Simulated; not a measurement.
## Electronic structure of HoBi in real space

```
CELL_PARAMETERS angstrom
6.18620 0.00000 0.00000
0.00000 6.18620 0.00000
0.00000 0.00000 6.18620
ATOMIC_POSITIONS crystal
Bi 0.50000 0.00000 0.00000
Bi 0.00000 0.50000 0.00000
Bi 0.00000 0.00000 0.50000
Bi 0.50000 0.50000 0.50000
Ho 0.00000 0.00000 0.00000
Ho 0.50000 0.50000 0.00000
Ho 0.50000 0.00000 0.50000
Ho 0.00000 0.50000 0.50000
```

Space group Fm-3m; the SCF solution may not be the lowest one; no Hubbard U on the f states and no spin–orbit coupling; the program warned that a lower state may break the symmetry and an open shell was started evenly filled; spin-polarised.

These are results of Kohn-Sham DFT of a periodic cell, LDA, built-in PAW, not measurements.

The density is the valence pseudo-density of a PAW calculation; it isn't the true density close to the nuclei.

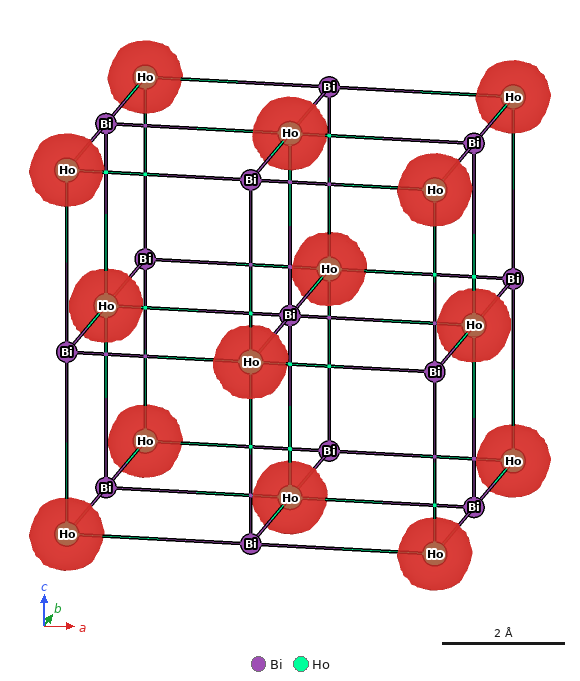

Figure 1. Isosurfaces of the spin density at +1 (red) and −1 e/Å³ (blue), seen slightly off an axis. Sticks mark near contacts.

Where is the spin, and how is it ordered?

The spin density sits on Ho: +3.6 μB (×4) in one cell of 8 atoms: parallel moments, as they must be, since the calculation's own cell holds one magnetic site. The cell of the calculation (2 atoms) carries 3.7 μB of net spin moment. Only one sign reaches the isovalue.

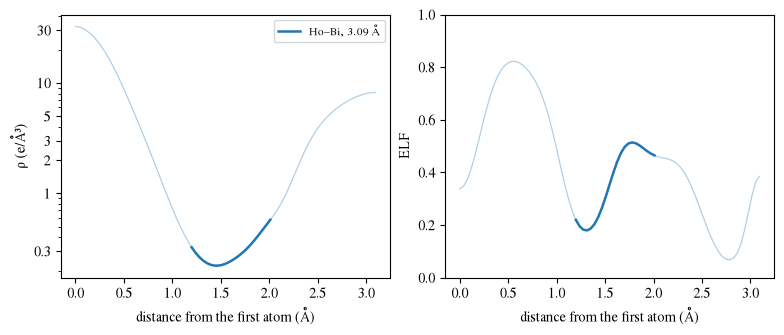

Figure 2. Valence pseudo-density and ELF along straight lines between neighbouring atoms. Thin, pale parts lie inside the atomic spheres.

What can be read from the curves?

Ho–Bi (3.09 Å): ρ is about 0.23 e/Å³ halfway; the ELF peaks at about 0.50 in the valence shell of Bi, 1.3 Å from its nucleus, and drops to about 0.20 between the two atoms; no localised pair shows between them.

Time and hardware: the LDA single point behind this (2 atoms in its input) took 13 s of wall time on 2 threads of Arm Neoverse V1, with a peak memory of 0.35 GiB. Command: `dft run input.yaml --threads 2 --pin off --max-ram 5632MiB --backend cpu --events-out ev --progress --plain --runs-dir out`. The host was shared, so the time is rough. The program was a development build.
